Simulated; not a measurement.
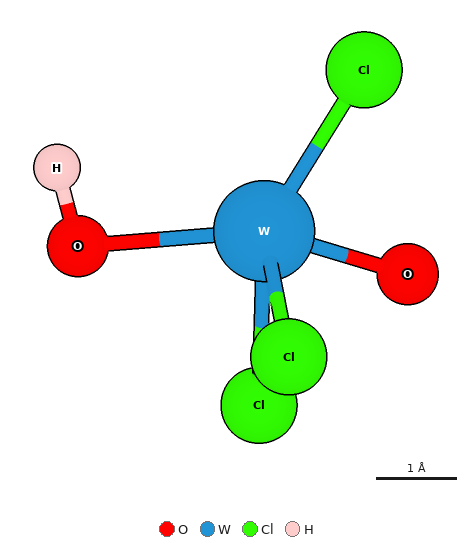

*The input geometry (ball-and-stick view, seen at a tilt). Sticks mark near contacts.*

Bond lengths as drawn: Cl–W 2.39 to 2.87 Å, H–O 1.02 Å and O–W 2.02 to 2.47 Å.

## WHCl3O2: geometry relaxation (part 1 of 2)

System: WHCl3O2, SMILES [O]=[W]([OH])([Cl])([Cl])[Cl].
Method: RKS PBE-D4/def2-SVP.

The geometry: force-field start.

### Input file
```yaml
crystal:
  periodic: [false, false, false]
  atoms:
    - {symbol: O, position_ang: [-2.087000, 0.232600, -0.090200]}
    - {symbol: W, position_ang: [-0.081300, 0.386300, 0.094600]}
    - {symbol: O, position_ang: [1.768400, -1.232600, 0.300000]}
    - {symbol: Cl, position_ang: [-1.011500, -2.068800, -1.056200]}
    - {symbol: Cl, position_ang: [0.099500, 1.539700, -2.208300]}
    - {symbol: Cl, position_ang: [-0.816100, 1.943400, 1.758200]}
    - {symbol: H, position_ang: [2.189200, -0.868500, 1.156200]}
basis:
  gaussian: {orbitals: def2-SVP}
hamiltonian: {xc: pbe, dispersion: d4}
relax: {f_tol: 0.03, max_steps: 200}
```

Run on 4 threads of Arm Neoverse V1, 23 GiB of memory available, shared host.

Command:
```bash
dft run in.yaml --threads 4 --pin off --events-out ev --progress --plain --max-ram 11315MiB
```

### Output
```
Functional definition: PBE
  name "PBE"
  cite "Perdew, Burke & Ernzerhof, Phys. Rev. Lett. 77, 3865 (1996) doi:10.1103/PhysRevLett.77.3865"
  parent pbe
  parameter kappa = 0.804
  parameter beta = 0.06672455060314922
  exchange = pbe_x(kappa = kappa, mu = beta*pi^2/3)
  correlation = pbe_c(beta = beta)
1236 factors; their error is unknown
mean field evaluation 1: about -43434.2755 eV, gradient 1.2e2 eV
mean field evaluation 2: about -42781.7806 eV, gradient 4.0e2 eV
mean field evaluation 4: about -43199.5153 eV, gradient 2.6e2 eV
mean field evaluation 8: about -43470.1597 eV, gradient 1.2e0 eV
mean field evaluation 16: about -43458.3197 eV, gradient 5.3e1 eV
mean field evaluation 32: about -43424.0056 eV, gradient 1.0e2 eV
mean field evaluation 64: about -43466.5795 eV, gradient 1.4e1 eV
mean field evaluation 96: about -43469.2414 eV, gradient 7.3e0 eV
mean field -43470.12586090 eV, -1597.4976602786 hartree, gradient 1.7e-5 eV, S^2 0.000000; 6 other end points of the search recorded, 0 dependent functions left out
the calculation of the forces begins
reference -43470.12592760 eV, -1597.4976627298 hartree; 41, 41 occupied and 78, 78 virtual orbitals, 1236 factors
relax step   1: F+E_penalty+E_count = -43470.37634032 eV  Δ(F+E_penalty+E_count) = +0.000e0 eV  max|allowed force component| = 7.487e0 eV/Å  Δτ_max = 0.0000 Å  (432 SCF iters, accepted)
these checks for a lower state are left out or cut short: starts, cluster_reference, orbital_swaps, neighbouring_geometries, increment
1236 factors; their error is unknown
mean field -43473.58422971 eV, -1597.6247529880 hartree, gradient 2.5e-5 eV, S^2 0.000000; 0 other end points of the search recorded, 0 dependent functions left out
[... from here on the field's lines of each further geometry are left out, up to the last ...]
relax step   2: F+E_penalty+E_count = -43473.84893119 eV  Δ(F+E_penalty+E_count) = -3.473e0 eV  max|allowed force component| = 3.225e0 eV/Å  Δτ_max = 0.1928 Å  (52 SCF iters, accepted)
relax step   3: F+E_penalty+E_count = -43475.48385979 eV  Δ(F+E_penalty+E_count) = -1.635e0 eV  max|allowed force component| = 2.813e0 eV/Å  Δτ_max = 0.1949 Å  (45 SCF iters, accepted)
relax step   4: F+E_penalty+E_count = -43476.52534654 eV  Δ(F+E_penalty+E_count) = -1.041e0 eV  max|allowed force component| = 1.626e0 eV/Å  Δτ_max = 0.1949 Å  (43 SCF iters, accepted)
relax step   5: F+E_penalty+E_count = -43477.04906561 eV  Δ(F+E_penalty+E_count) = -5.237e-1 eV  max|allowed force component| = 7.655e-1 eV/Å  Δτ_max = 0.1949 Å  (39 SCF iters, accepted)
relax step   6: F+E_penalty+E_count = -43477.24979836 eV  Δ(F+E_penalty+E_count) = -2.007e-1 eV  max|allowed force component| = 5.624e-1 eV/Å  Δτ_max = 0.1979 Å  (39 SCF iters, accepted)
relax step   7: F+E_penalty+E_count = -43477.30054737 eV  Δ(F+E_penalty+E_count) = -5.075e-2 eV  max|allowed force component| = 3.581e-1 eV/Å  Δτ_max = 0.1204 Å  (39 SCF iters, accepted)
relax step   8: F+E_penalty+E_count = -43477.41353206 eV  Δ(F+E_penalty+E_count) = -1.130e-1 eV  max|allowed force component| = 2.443e-1 eV/Å  Δτ_max = 0.1810 Å  (40 SCF iters, accepted)
relax step   9: F+E_penalty+E_count = -43477.47778761 eV  Δ(F+E_penalty+E_count) = -6.426e-2 eV  max|allowed force component| = 1.120e0 eV/Å  Δτ_max = 0.1915 Å  (44 SCF iters, accepted)
relax step  10: F+E_penalty+E_count = -43477.58532909 eV  Δ(F+E_penalty+E_count) = -1.075e-1 eV  max|allowed force component| = 1.323e0 eV/Å  Δτ_max = 0.1528 Å  (38 SCF iters, accepted)
relax step  11: F+E_penalty+E_count = -43477.72798277 eV  Δ(F+E_penalty+E_count) = -1.427e-1 eV  max|allowed force component| = 6.567e-1 eV/Å  Δτ_max = 0.1949 Å  (39 SCF iters, accepted)
relax step  12: F+E_penalty+E_count = -43477.78989029 eV  Δ(F+E_penalty+E_count) = -6.191e-2 eV  max|allowed force component| = 2.414e-1 eV/Å  Δτ_max = 0.2000 Å  (38 SCF iters, accepted)
relax step  13: F+E_penalty+E_count = -43477.79810034 eV  Δ(F+E_penalty+E_count) = -8.210e-3 eV  max|allowed force component| = 9.972e-2 eV/Å  Δτ_max = 0.1099 Å  (38 SCF iters, accepted)
relax step  14: F+E_penalty+E_count = -43477.79942786 eV  Δ(F+E_penalty+E_count) = -1.328e-3 eV  max|allowed force component| = 3.940e-2 eV/Å  Δτ_max = 0.0389 Å  (34 SCF iters, accepted)
relax step  15: F+E_penalty+E_count = -43477.79961189 eV  Δ(F+E_penalty+E_count) = -1.840e-4 eV  max|allowed force component| = 8.955e-2 eV/Å  Δτ_max = 0.0186 Å  (34 SCF iters, accepted)
relax step  16: F+E_penalty+E_count = -43477.79998925 eV  Δ(F+E_penalty+E_count) = -3.774e-4 eV  max|allowed force component| = 3.630e-2 eV/Å  Δτ_max = 0.0084 Å  (32 SCF iters, accepted)
relax step  17: F+E_penalty+E_count = -43477.80000443 eV  Δ(F+E_penalty+E_count) = -1.519e-5 eV  max|allowed force component| = 7.298e-2 eV/Å  Δτ_max = 0.0030 Å  (34 SCF iters, accepted)
relax step  18: F+E_penalty+E_count = -43477.80015623 eV  Δ(F+E_penalty+E_count) = -1.518e-4 eV  max|allowed force component| = 2.476e-2 eV/Å  Δτ_max = 0.0082 Å  (33 SCF iters, accepted)
relax step  19: F+E_penalty+E_count = -43477.80025960 eV  Δ(F+E_penalty+E_count) = -1.034e-4 eV  max|allowed force component| = 1.306e-2 eV/Å  Δτ_max = 0.0046 Å  (32 SCF iters, accepted)
relax step  20: F+E_penalty+E_count = -43477.80030309 eV  Δ(F+E_penalty+E_count) = -4.349e-5 eV  max|allowed force component| = 9.683e-3 eV/Å  Δτ_max = 0.0042 Å  (33 SCF iters, accepted)
the calculation of the forces begins
reference -43477.50224284 eV, -1597.7687373148 hartree; 41, 41 occupied and 78, 78 virtual orbitals, 1236 factors
relax step  21: F+E_penalty+E_count = -43477.80037159 eV  Δ(F+E_penalty+E_count) = -6.850e-5 eV  max|allowed force component| = 1.119e-2 eV/Å  Δτ_max = 0.0118 Å  (33 SCF iters, accepted)
1236 factors; their error is unknown
mean field evaluation 288: about -43477.5022 eV, gradient 5.2e-4 eV
```

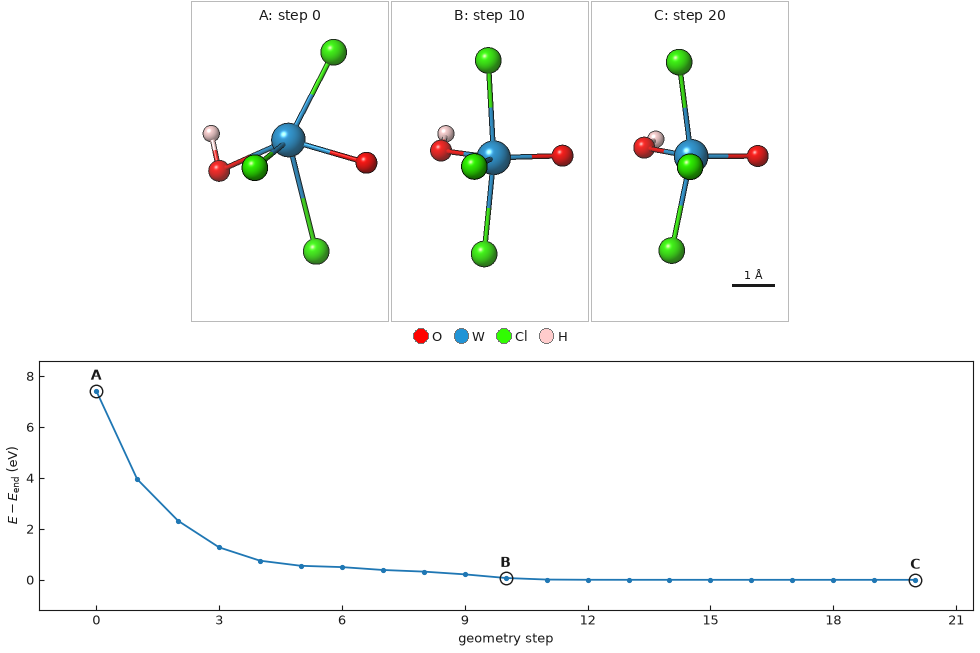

*Frames of the relaxation (ball-and-stick view, seen at a tilt) above the curves, on which the letters mark them (the first geometry is step 0 here and step 1 in the log).*

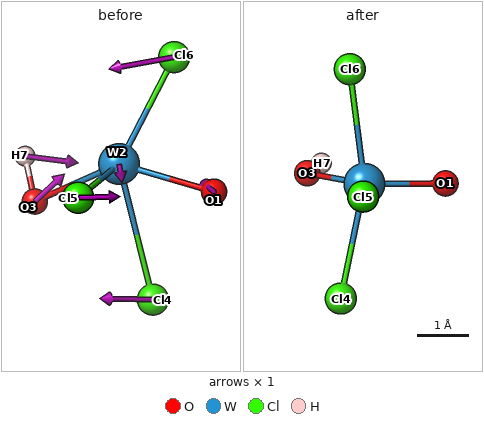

*Before (left) and after (right) the relaxation, at one scale (ball-and-stick view, seen at a tilt). The pink arrows give the displacements, at true length.*

Over 20 geometry steps the energy falls by 7.424 eV. The largest force component goes from 7.5 to 0.011 eV/Å. Cl6 moves most after the best rigid fit: 1.40 Å. Largest moves by element: Cl 1.40 Å, H 1.13 Å, O 0.97 Å, W 0.40 Å. Among the contacts that change: W2–O3 2.467 → 1.891 Å, W2–Cl4 2.867 → 2.334 Å, O1–W2 2.020 → 1.697 Å, W2–Cl5 2.582 → 2.326 Å. Among the angles that change: O3–W2–Cl6 126.8° → 87.5°, O1–W2–Cl4 64.9° → 100.6°, O3–W2–Cl5 108.4° → 142.4°. (Atoms are counted from 1 in the order of the input.)

```
mean field -43477.50217523 eV, -1597.7687348303 hartree, gradient 1.6e-5 eV, S^2 0.000000; 1 other end points of the search recorded, 0 dependent functions left out
the calculation of the forces begins
reference -43477.50224284 eV, -1597.7687373148 hartree; 41, 41 occupied and 78, 78 virtual orbitals, 1236 factors
Total energy: -43477.80043920 eV, -1597.7796958289 hartree
Atom 0 at    -1.692946    -0.178327     0.559751 Å, force    -0.002737    -0.003589    -0.001855 eV/Å
Atom 1 at    -0.201591     0.126954    -0.189144 Å, force     0.004503     0.002504    -0.005994 eV/Å
Atom 2 at     1.169594    -0.751945     0.771900 Å, force    -0.002838    -0.004995     0.011190 eV/Å
Atom 3 at    -0.120167    -1.635891    -1.716622 Å, force    -0.002821     0.000568     0.003376 eV/Å
Atom 4 at    -0.572118     1.495152    -2.033225 Å, force    -0.001324     0.002319    -0.000931 eV/Å
Atom 5 at     0.408997     2.085521     0.932384 Å, force     0.001825    -0.005727     0.001799 eV/Å
Atom 6 at     1.069431    -1.209364     1.629257 Å, force     0.003392     0.008920    -0.007585 eV/Å
Dipole moment:     0.231785    -0.291575     0.403937 e Å
```

### Trajectory as extended XYZ (Å, eV, eV/Å), 21 frames, from step=1 to step=21
```
7
Properties=species:S:1:pos:R:3:forces:R:3 step=1 energy=-43470.37634
O    -2.0870    0.2326   -0.0902    7.1047   0.6729   0.5543
W    -0.0813    0.3863    0.0946   -7.4867  -2.7193  -3.9193
O     1.7684   -1.2326    0.3000   -2.5350   3.5567   1.3545
Cl   -1.0115   -2.0688   -1.0562    1.2507   1.2673   0.7823
Cl    0.0995    1.5397   -2.2083    0.2058  -1.2819   3.0483
Cl   -0.8161    1.9434    1.7582    1.7421  -0.9390  -0.5883
H     2.1892   -0.8685    1.1562   -0.2815  -0.5567  -1.2317
7
Properties=species:S:1:pos:R:3:forces:R:3 step=2 energy=-43473.84893
O    -1.9737    0.2461   -0.0876    3.2245   0.3102   0.1056
W    -0.2087    0.2961   -0.0077   -3.1421  -2.1028  -2.4866
O     1.6351   -1.0944    0.3176   -2.2252   2.8313   1.2322
Cl   -0.9611   -2.0305   -1.0305    1.3386   1.1381   0.6265
Cl    0.1091    1.4955   -2.1043    0.0261  -1.1217   2.2937
Cl   -0.7350    1.8935    1.7245    1.6352  -0.8673  -0.4631
H     2.1955   -0.8742    1.1424   -0.8572  -0.1878  -1.3083
7
Properties=species:S:1:pos:R:3:forces:R:3 step=3 energy=-43475.48386
O    -1.9151    0.2547   -0.0943   -2.8132   0.3005   0.1425
W    -0.2592    0.2073   -0.0863    2.6905  -1.3895  -0.8542
O     1.4852   -0.9715    0.3384   -1.1014   2.2095   1.4340
Cl   -0.8769   -1.9762   -1.0031    1.0004   0.4087   0.2022
Cl    0.1078    1.4383   -2.0052    0.1548  -0.5068   0.9486
Cl   -0.6345    1.8377    1.6972    1.4341  -0.9013  -0.4661
H     2.1540   -0.8581    1.1076   -1.3652  -0.1212  -1.4071
7
Properties=species:S:1:pos:R:3:forces:R:3 step=4 energy=-43476.52535
O    -1.9776    0.2662   -0.0752   -0.2927   0.0490   0.1382
W    -0.2718    0.1464   -0.1354   -0.8924  -0.2159  -0.2247
O     1.3570   -0.8302    0.3781    0.6859   1.2092   1.6260
Cl   -0.7870   -1.9705   -1.0030    0.4452  -0.2308  -0.1790
Cl    0.1327    1.4070   -1.9560    0.2585  -0.0333   0.0543
Cl   -0.4794    1.7457    1.6610    1.2031  -0.7109  -0.2852
H     2.0874   -0.8325    1.0848   -1.4077  -0.0673  -1.1297
```

The run behind this (7 atoms in its input) took 46 s on 4 threads of Arm Neoverse V1. The machine was shared, so the time is rough. The program was a development build.
